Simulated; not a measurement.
# Magnetic order in a calculation of GdP

GdP in the cubic space group Fm3̄m. Collinear spins, PBEsol+U. Red arrows stand for moments up, blue ones for moments down; the arrows' direction in space is only a way to draw them. Other atoms are drawn small. Thin lines mark a cell that repeats in the calculation.

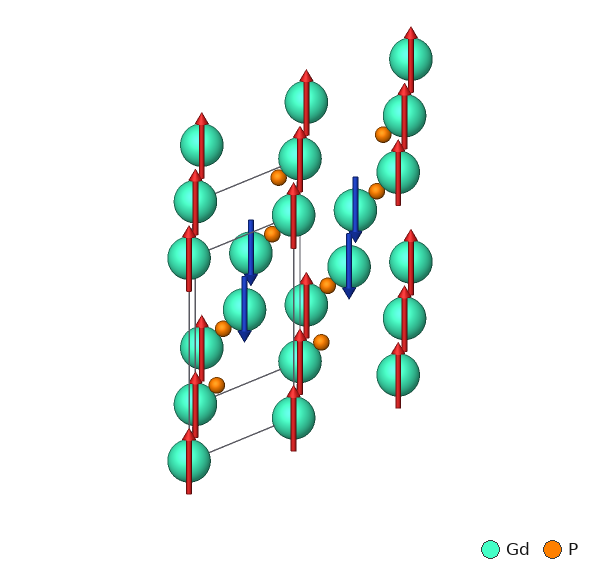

The Gd atoms carry 7.03 μB each, as the program attributes them to the atoms. Counted once each, as many moments point up as down, so the order is antiferromagnetic; the picture shows some atoms more than once. Seen from any one Gd atom, of the 12 Gd at 4.06 Å, 6 are parallel and 6 antiparallel; all six Gd at 5.74 Å are antiparallel. Whether this order is the lowest in energy takes runs of other orders to tell.

Measured cost: 14 s on 4 threads of Arm Neoverse V1, shared host (SCF, PBEsol+U, spin-polarised, GdP, 4 atoms, k-mesh 14×14×7, cutoff 420 eV).
